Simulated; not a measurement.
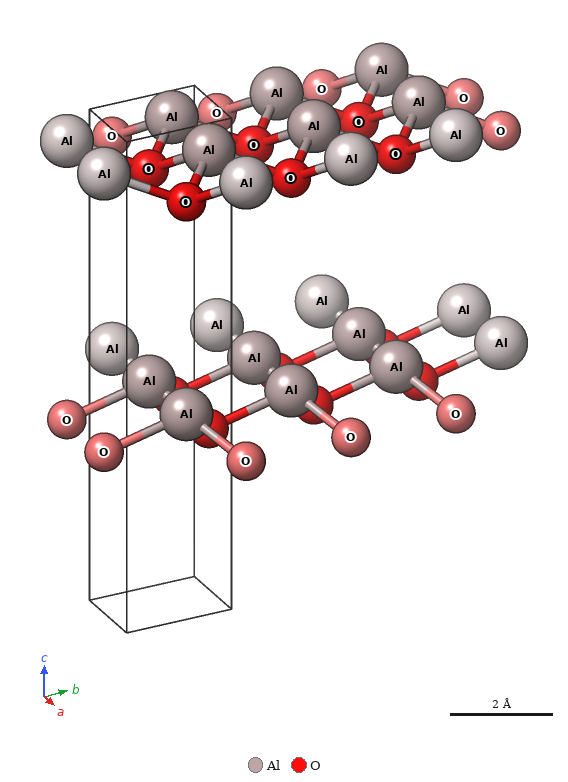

Figure 1. The input geometry (ball-and-stick view of the cell of the calculation, repeated 2 × 3 × 1, seen slightly off an axis; neighbours outside the cell are drawn fainter). An atom can appear more than once, as a periodic image.

## Run report: AlO, geometry relaxation

- system: AlO (P6₃mc, 4 atoms in the cell)
- method: DFT r2SCAN, scalar-relativistic, plane waves, PAW, no spin polarisation

The structure was made by swapping elements on the sites of another compound; it need not be a known phase. It belongs to a series of runs on one base structure; here: N -> O on all its sites, cell and atoms relaxed.

Input
```yaml
crystal:
  lattice:
    - [2.9048231688, 0.0, 0.0]
    - [-1.4524115844, 2.5156506577, 0.0]
    - [0.0, 0.0, 9.9440926021]
  atoms:
    - { symbol: Al, position: [0.6666666667, 0.3333333333, 0.4736953363] }
    - { symbol: Al, position: [0.3333333333, 0.6666666667, 0.9736953363] }
    - { symbol: O, position: [0.6666666667, 0.3333333333, 0.9063046637] }
    - { symbol: O, position: [0.3333333333, 0.6666666667, 0.4063046637] }
basis:
  ecutwfc: 500
kpoints:
  mp_grid: { grid: [18, 18, 4] }
hamiltonian:
  xc: r2scan
scf:
  occupations: { method: gaussian, width: 0.1 }
output:
  forces: true
  stress: true
  eigenvalues: true
relax:
  adjacent_minimum: "off"
  f_tol: 0.01
  max_steps: 60
  cell: { stress_tol: 0.1 }
```

Run on 1 thread of Oxide Virtual Turin-like (Zen 5), 32 GiB of memory available, shared host.

Launch command:
```bash
dft run input.yaml --threads 1 --pin off --max-ram 2560MiB --backend cpu --events-out ev --progress --plain --runs-dir out
```

What the program printed
```
Engine: dft, x86_64-unknown-linux-gnu
Pseudopotentials: kind: paw
Pseudopotential: Al, paw, valence charge 3, recommended cutoff 500 eV (meta_gga), Al.paw
Pseudopotential: O, paw, valence charge 6, recommended cutoff 500 eV (meta_gga), O.paw
Functional definition: r2SCAN
  parameter k0 = 0.174
  parameter k1 = 0.065
  parameter a1 = 4.9479
  exchange = r2scan_x(k0 = k0, k1 = k1, a1 = a1)
  correlation = r2scan_c
Crystal: 4 atoms, lattice volume = 72.667 Å³
Basis set: ecut = 500 eV, 1813 PW (Γ), exchange–correlation on 96×96×300 points (64 copies of the dense FFT grid, shifted against one another)
Bands: 13, of which v1, the nominal top of the filled ones, is band 9 counted from 1 (8 counted from 0)
Symmetry: 12 space group operations
Space group: P63mc (ITA 186), of the structure as read, at distance tolerance 4.2e-5 Å
k-points: 111 of 1296 (time reversal used)
Non-local potential: Al, projectors of the file, l = 0: 2, l = 1: 2, l = 2: 1
Non-local potential: O, projectors of the file, l = 0: 2, l = 1: 2, l = 2: 1
PAW form: soft (Blöchl's): semilocal exchange-correlation on the pseudo side does not see the compensation charge
PAW frozen core: Al, regenerated for the run's functional (the file was generated under x = pbe(κ = 0.804, μ = 0.2195149727645171), c = pbe(β = 0.06672455060314922))
PAW frozen core: O, regenerated for the run's functional (the file was generated under x = pbe(κ = 0.804, μ = 0.2195149727645171), c = pbe(β = 0.06672455060314922))
PAW one-centre angular grid: Al, 302 points (default); XC on 160 Gauss nodes
PAW one-centre angular grid: O, 302 points (default); XC on 160 Gauss nodes
Initial density: superposition of atomic densities (neutral atoms: chi_scale 0, normalization atom), corrected by the library's trained network
Initial wavefunctions: pseudopotential atomic-orbital guess
Functional: x = r2scan, c = r2scan; τ floored in thin density (d = 2e-4 eV/Å³)
SCF iter   1: F=—  HF=-2220.436919 eV  |F-HF|=—  |Δ(HF+E_count)|=         —  Δρ=5.47e-3  dr2=4.52e-2  dr2_τ=2.09e-1  ethr=1.77e-3  ⟨swp⟩=6.3  Hψ=10003  notcnv=0
preconditioner: auto → LDOS  [metal: Δε(μ)=0.025 eV  Ē_g=10.494 eV  σ=0.100 eV  W_gap=0.14  n_scr=6 (ndim 8)  ℏωp=16.3 eV  f_vac=0.133  D(μ)=0.82/eV (n_scr^D=4)  β→1.0]
SCF iter   2: F=—  HF=-2220.547213 eV  |F-HF|=—  |Δ(HF+E_count)|=   1.10e-1  Δρ=2.53e-3  dr2=3.97e-3  dr2_τ=4.94e-4  ethr=2.51e-4  ⟨swp⟩=2.0  Hψ=3735  notcnv=0  defer=39
SCF iter   3: F=—  HF=-2220.548077 eV  |F-HF|=—  |Δ(HF+E_count)|=   8.64e-4  Δρ=1.26e-3  dr2=1.33e-3  dr2_τ=6.28e-5  ethr=2.20e-5  ⟨swp⟩=2.0  Hψ=2257  notcnv=0  defer=39
SCF iter   4: F=—  HF=-2220.547769 eV  |F-HF|=—  |Δ(HF+E_count)|=   3.09e-4  Δρ=2.81e-4  dr2=6.11e-5  dr2_τ=2.68e-6  ethr=7.40e-6  ⟨swp⟩=2.0  Hψ=2164  notcnv=0  defer=39
SCF iter   5: F=—  HF=-2220.547793 eV  |F-HF|=—  |Δ(HF+E_count)|=   2.46e-5  Δρ=1.49e-4  dr2=1.26e-5  dr2_τ=2.28e-6  ethr=3.40e-7  ⟨swp⟩=2.0  Hψ=2361  notcnv=0  defer=39
SCF iter   6: F=—  HF=-2220.547793 eV  |F-HF|=—  |Δ(HF+E_count)|=   4.54e-7  Δρ=2.30e-5  dr2=3.64e-7  dr2_τ=2.20e-8  ethr=6.99e-8  ⟨swp⟩=2.0  Hψ=2204  notcnv=0  defer=39
SCF iter   7: F=-2220.547793 eV  HF=-2220.547793 eV  |F-HF|=2.41e-9  |Δ(HF+E_count)|=   1.85e-7  Δρ=3.63e-6  dr2=1.57e-8  dr2_τ=3.71e-10  ethr=5.56e-10  ⟨swp⟩=8.1  Hψ=8096  notcnv=0
SCF 1 converged in 7 iterations: F = -2220.547793 eV  dr2 = 1.57e-8
  greatest PAW one-centre occupation: 0.874 electrons in one spin orbital (limit 2), on the O atom at site 3 (counted from 0), in its partial waves of l = 0
relax step   1: F+E_penalty+E_count = -2220.54779287 eV  Δ(F+E_penalty+E_count) = +0.000e0 eV  max|allowed force component| = 1.611e-3 eV/Å  Δτ_max = 0.0000 Å  P = +0.003 GPa  Ω = 72.667 Å³  (7 SCF iters, dr2 threshold 1.00e-7 eV, accepted)
Initial density: handed on by an earlier stage of this run
Initial wavefunctions: pseudopotential atomic-orbital guess (no wavefunctions were taken with the density)
iter 1 solved again at ethr=2.02e-7 eV; its pass at ethr=3.10e-3 eV (dr2=3.64e-5 eV) is discarded
SCF iter   1: F=—  HF=-2220.547792 eV  |F-HF|=—  |Δ(HF+E_count)|=         —  Δρ=4.00e-6  dr2=1.77e-8  dr2_τ=3.55e-10  ethr=2.02e-7  ⟨swp⟩=3.0  Hψ=14080  notcnv=0
eigensolver tolerance schedule: the retry pair's looser diagonalisation over-reported the residual by 2056.87 of it (diagonalisation noise at 0.16 of the residual, at the tolerance the schedule requests for it); recorded, not acted on — ethr = c·dr2/N_el stays at c = 1.0e-1
preconditioner: auto → LDOS  [metal: Δε(μ)=0.022 eV  Ē_g=10.370 eV  σ=0.100 eV  W_gap=0.13  n_scr=6 (ndim 8)  ℏωp=16.3 eV  f_vac=0.101  D(μ)=0.84/eV (n_scr^D=4)  β→1.0]
SCF iter   2: F=—  HF=-2220.547793 eV  |F-HF|=—  |Δ(HF+E_count)|=   4.73e-7  Δρ=2.26e-6  dr2=2.81e-9  dr2_τ=6.89e-10  ethr=9.84e-11  ⟨swp⟩=2.8  Hψ=2717  notcnv=0
SCF iter   3: F=—  HF=-2220.547793 eV  |F-HF|=—  |Δ(HF+E_count)|=  1.14e-10  Δρ=1.28e-6  dr2=8.08e-10  dr2_τ=8.50e-11  ethr=1.56e-11  ⟨swp⟩=2.0  Hψ=2425  notcnv=0
SCF iter   4: F=-2220.547793 eV  HF=-2220.547793 eV  |F-HF|=3.00e-11  |Δ(HF+E_count)|=  7.00e-11  Δρ=3.28e-7  dr2=6.45e-11  dr2_τ=1.80e-12  ethr=1.00e-12  ⟨swp⟩=3.9  Hψ=7068  notcnv=0
SCF 2 converged in 4 iterations: F = -2220.547793 eV  dr2 = 6.45e-11
relax step   2: F+E_penalty+E_count = -2220.54779288 eV  Δ(F+E_penalty+E_count) = -7.000e-9 eV  max|allowed force component| = 1.596e-3 eV/Å  Δτ_max = 0.0000 Å  P = +0.003 GPa  Ω = 72.667 Å³  stress off target by 2.27e-2 GPa  SCF on the basis re-selected at this cell (its energy is not comparable with the rows above)  (4 SCF iters)
```

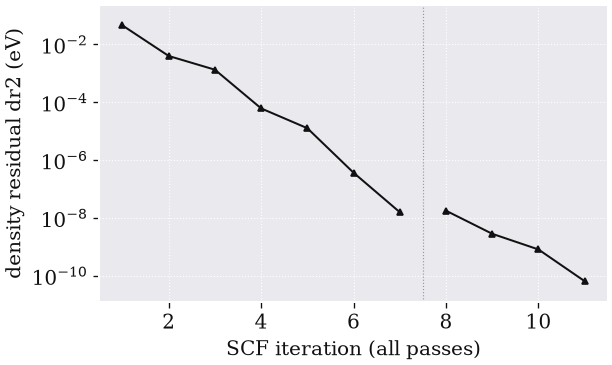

Figure 2. Convergence of the self-consistent field: density residual dr2 against the SCF iteration. The dotted lines part the SCF passes of the relaxation: geometry steps, rejected trials and re-solves on a re-selected basis. The passes take 7 and 4 iterations.

```
basis re-selected at this cell: Δ(F+E_penalty+E_count) = -7.000e-9 eV, ΔP = -0.000 GPa vs the last step (what re-selecting the basis moved, of the pressure what is left beyond the Pulay correction that the steps carried, after the strain that the cell walked since its last selection, with what the two solves' SCF thresholds leave and, on support functions, any second-order correction that the steps lacked; it is no measure of the basis error at this ecutwfc). This SCF's stress stands 2.27e-2 GPa from its target on what of the cell is left free (relax.cell.stress_tol is 1.00e-1 GPa) and its largest allowed force component is 1.60e-3 eV/Å (relax.f_tol is 1.00e-2 eV/Å): within both
SCF converged after 4 iterations
Free energy (F): -2220.547793 eV
Harris-Foulkes:  -2220.547793 eV  (|F-HF|=3.00e-11)
Internal energy: -2220.543596 eV  (E = F + TS)
E sigma→0 (E₀):  -2220.545694 eV
Entropy (-TS):   -0.004197 eV (-1.049 meV/atom)
Fermi energy:    4.032949 eV
--- Per-component energies (eV) ---
  E_band       = -106.761847
  E_kinetic    = 406.043128
  E_local      = -1327.041379  (includes V_loc(G=0)·N_el)
  E_nonlocal   = 113.353426
  E_hartree    = 520.532876
  E_xc         = -220.571764
  E_vxc        = -275.394023  (∫ρ·V_xc dr)
  E_paw        = -1267.257425  (= ΣΔE_a)
  E_vpaw       = -82.029884  (= ΣTr[D̂ρ^β])
  E_aug_tail   = 0.002037  (compensation charges beyond the density's cutoff)
  E_vtau       = 17.238846  (kinetic-family band-sum trace: ∫τ·v_τ [+ j·A + Jᵃ·Aᵃ] dr)
  E_ewald      = -445.420397
  E_core_change = -0.184098  (= ΣΔE_core)
  E_smearing   = -0.004197  (= −TS)
  E_closure    = -0.000000  (closes the sum)
  Σ components = -2220.547793   (vs F -2220.547793, Δ=0.00e0)
--- Forces (eV/Å), atoms counted from 1 ---
  atom   1  Al     0.00000000     0.00000000    -0.00160570
  atom   2  Al     0.00000000    -0.00000000    -0.00160570
  atom   3  O      0.00000000     0.00000000     0.00158700
  atom   4  O     -0.00000000    -0.00000000     0.00158700
  max |Σ_I F_I| component: 3.74e-5 eV/Å
--- Stress (GPa, compression-positive) ---
       -0.006625       0.000000       0.000000
       -0.000000      -0.006625      -0.000000
       -0.000000       0.000000       0.022663
  P = ⅓ Tr σ = 0.0031 GPa (0.031 kbar)
--- Band table (eV; the first three rows and the last of 111) ---
  k-point 0: bands = ["-19.0750", "-19.0706", "-4.0019", "-3.7073", "-1.8697", "-1.8697", "-1.8693", "-1.8693", "1.1859", "2.2238", "6.7099", "8.6999", "10.3260"]
  k-point 1: bands = ["-19.0744", "-19.0713", "-3.9624", "-3.7545", "-1.8697", "-1.8697", "-1.8694", "-1.8694", "1.3236", "2.0514", "6.9521", "8.2732", "10.7953"]
  k-point 2: bands = ["-19.0728", "-19.0728", "-3.8623", "-3.8623", "-1.8695", "-1.8695", "-1.8695", "-1.8695", "1.6711", "1.6711", "7.5526", "7.5526", "11.6602"]
  k-point 110: bands = ["-17.9822", "-17.9822", "-4.6297", "-4.6297", "-4.5151", "-4.5151", "-1.7415", "-1.7415", "6.5556", "6.5556", "6.6868", "6.6868", "9.8535"]
--- Relaxed structure (1 steps of the walk, 1 accepted, 1 SCFs on fresh bases) ---
  F+E_penalty+E_count = -2220.54779288 eV   max|allowed force component| = 1.596e-3 eV/Å   (the final SCF, on the basis selected at the relaxed cell)
  cell:  # Å, volume = 72.6667 Å³
    - [2.9048231688101542, 0.0, 0.0]
    - [-1.4524115844050771, 2.5156506576912063, 0.0]
    - [0.0, 0.0, 9.9440926021]
  atoms:
    - { symbol: Al, position: [0.6666666666666666, 0.3333333333333333, 0.4736953363] }
    - { symbol: Al, position: [0.3333333333333333, 0.6666666666666666, 0.9736953363] }
    - { symbol: O, position: [0.6666666666666666, 0.3333333333333333, 0.9063046637] }
    - { symbol: O, position: [0.3333333333333333, 0.6666666666666666, 0.4063046637] }
```

Trajectory as extended XYZ (Å, eV, eV/Å), 2 frames, from step=1 to step=2
```
4
Lattice="2.9048 0.0000 0.0000 -1.4524 2.5157 0.0000 0.0000 0.0000 9.9441" Properties=species:S:1:pos:R:3:forces:R:3 step=1 energy=-2220.54779 pressure_GPa=0.00
Al    1.4524    0.8386    4.7105    0.0000   0.0000  -0.0016
Al    0.0000    1.6771    9.6825    0.0000   0.0000  -0.0016
O     1.4524    0.8386    9.0124    0.0000   0.0000   0.0016
O     0.0000    1.6771    4.0403    0.0000   0.0000   0.0016
4
Lattice="2.9048 0.0000 0.0000 -1.4524 2.5157 0.0000 0.0000 0.0000 9.9441" Properties=species:S:1:pos:R:3:forces:R:3 step=2 energy=-2220.54779 pressure_GPa=0.00
Al    1.4524    0.8386    4.7105    0.0000   0.0000  -0.0016
Al    0.0000    1.6771    9.6825    0.0000   0.0000  -0.0016
O     1.4524    0.8386    9.0124    0.0000   0.0000   0.0016
O     0.0000    1.6771    4.0403    0.0000   0.0000   0.0016
```

Summary

| quantity | value |
| --- | --- |
| outcome | converged |
| space group (tolerance 0.01 Å) | P6₃mc (186) |
| electrons treated | 18 |
| free energy | −2220.5478 eV |
| Fermi energy | 4.033 eV |
| gap on the k-point mesh | none (metallic) |
| pressure | 0.00 GPa |
| final volume | 72.67 Å³ |
| largest force (length of the vector) at the end | 0.002 eV/Å |
| final cell | a = 2.905 Å, b = 2.905 Å, c = 9.944 Å, α = 90.00°, β = 90.00°, γ = 120.00° |
| wall time | 25 s |
| peak memory | 0.66 GiB |
